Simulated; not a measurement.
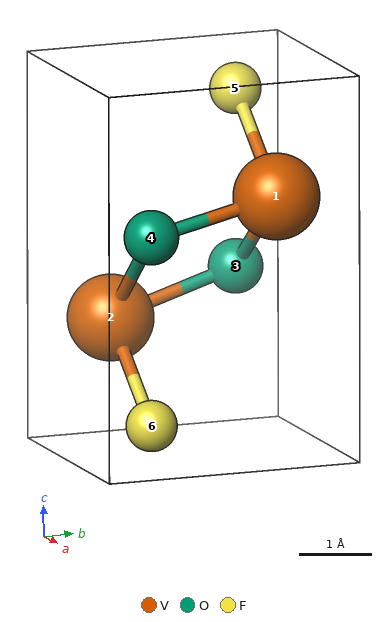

Fig. 1: The input geometry (ball-and-stick view of the cell of the calculation, seen slightly off an axis; atoms are numbered from 1 in the order of the input). An atom can appear more than once, as a periodic image. Near neighbours in the periodic cell (some may lie outside the picture): V has 2 F at 1.99 to 2.01 Å and 4 O at 1.93 to 2.16 Å; O has 4 V at 1.93 to 2.16 Å; F has 2 V at 1.99 to 2.01 Å.

## Single-point calculation, with input and output: VOF (part 1 of 3)

The run: single-point calculation of VOF (Pm, 6 atoms in the cell). Method and program: DFT r2SCAN, scalar-relativistic, plane waves, PAW, spin-polarised.

The structure derives from a Materials Project entry. Figures and captions count atoms from 1; the log counts them from 0 in places.

The input
```yaml
crystal:
  lattice:
    - [3.1570230321, 0.0, 0.0]
    - [0.0, 3.7665046789, 0.0]
    - [-0.0272011081, 0.0, 5.5485935467]
  atoms:
    - { symbol: V, position: [0.75021525, 0.75, 0.67261646], spin: 1.56 }
    - { symbol: V, position: [0.24978475, 0.25, 0.32738354], spin: 1.56 }
    - { symbol: O, position: [0.24825824, 0.75, 0.43310333] }
    - { symbol: O, position: [0.7519746856, 0.25, 0.5939305378] }
    - { symbol: F, position: [0.24916504, 0.75, 0.89328447], spin: 0.02 }
    - { symbol: F, position: [0.75083496, 0.25, 0.10671553], spin: 0.02 }
magnetization:
  spin_polarized: true
basis:
  ecutwfc: 500
  fft_grid_basis: typed
kpoints:
  mp_grid: { grid: [8, 8, 6] }
hamiltonian:
  xc: r2scan
  pseudopotentials: { kind: paw }
scf:
  occupations: { method: gaussian, width: 0.05 }
output:
  forces: true
  stress: true
  eigenvalues: true
  bader: true
  write_density: true
  volumetric_format: npy
  populations: true
```

Launch command:
```bash
dft run input.yaml --threads 2 --pin off --max-ram 4096MiB --backend cpu --events-out ev --progress --plain --runs-dir out
```

What the program printed
```
Engine: dft, aarch64-unknown-linux-gnu
Pseudopotentials: kind: paw
Pseudopotential: V, paw, valence charge 13, recommended cutoff 500 eV (meta_gga), V.paw
Pseudopotential: O, paw, valence charge 6, recommended cutoff 500 eV (meta_gga), O.paw
Pseudopotential: F, paw, valence charge 7, recommended cutoff 500 eV (meta_gga), F.paw
Functional definition: r2SCAN
  parameter k0 = 0.174
  parameter k1 = 0.065
  parameter a1 = 4.9479
  exchange = r2scan_x(k0 = k0, k1 = k1, a1 = a1)
  correlation = r2scan_c
Crystal: 6 atoms, lattice volume = 65.978 Å³
Basis set: ecut = 500 eV, 1669 PW (Γ), exchange–correlation on 96×120×180 points (64 copies of the dense FFT grid, shifted against one another)
Bands: 34, of which v1, the nominal top of the filled ones, is band 26 counted from 1 (25 counted from 0)
Symmetry: 2 space group operations
Space group: Pm (ITA 6), of the structure as read, at distance tolerance 4.0e-5 Å
Magnetic group: BNS 6.18 (UNI 25), of the structure as read, at distance tolerance 4.0e-5 Å
k-points: 130 of 384 (time reversal used)
Non-local potential: V, projectors of the file, l = 0: 3, l = 1: 2, l = 2: 3, l = 3: 1
Non-local potential: O, projectors of the file, l = 0: 2, l = 1: 2, l = 2: 1
Non-local potential: F, projectors of the file, l = 0: 2, l = 1: 2, l = 2: 1
PAW form: soft (Blöchl's): semilocal exchange-correlation on the pseudo side does not see the compensation charge
PAW frozen core: V, regenerated for the run's functional (the file was generated under x = pbe(κ = 0.804, μ = 0.2195149727645171), c = pbe(β = 0.06672455060314922))
PAW frozen core: O, regenerated for the run's functional (the file was generated under x = pbe(κ = 0.804, μ = 0.2195149727645171), c = pbe(β = 0.06672455060314922))
PAW frozen core: F, regenerated for the run's functional (the file was generated under x = pbe(κ = 0.804, μ = 0.2195149727645171), c = pbe(β = 0.06672455060314922))
PAW one-centre angular grid: V, 590 points (default); XC on 160 Gauss nodes
PAW one-centre angular grid: O, 302 points (default); XC on 160 Gauss nodes
PAW one-centre angular grid: F, 302 points (default); XC on 160 Gauss nodes
Initial density: superposition of atomic densities (chi_scale 0.1, normalization cell, long waves kept (reshape's long-wave potential 0.49 eV rms))
Starting moments: Σ|m| = 3.16 μB on 4 of 6 sites
Initial wavefunctions: pseudopotential atomic-orbital guess
Functional: x = r2scan, c = r2scan; τ floored in thin density (d = 2e-4 eV/Å³)
```

The run behind this (6 atoms in its input) took 8.9 min of wall time on 2 threads of Arm Neoverse N1, with a peak memory of 1 GiB. The host was shared, so the time is rough. The program was a development build.
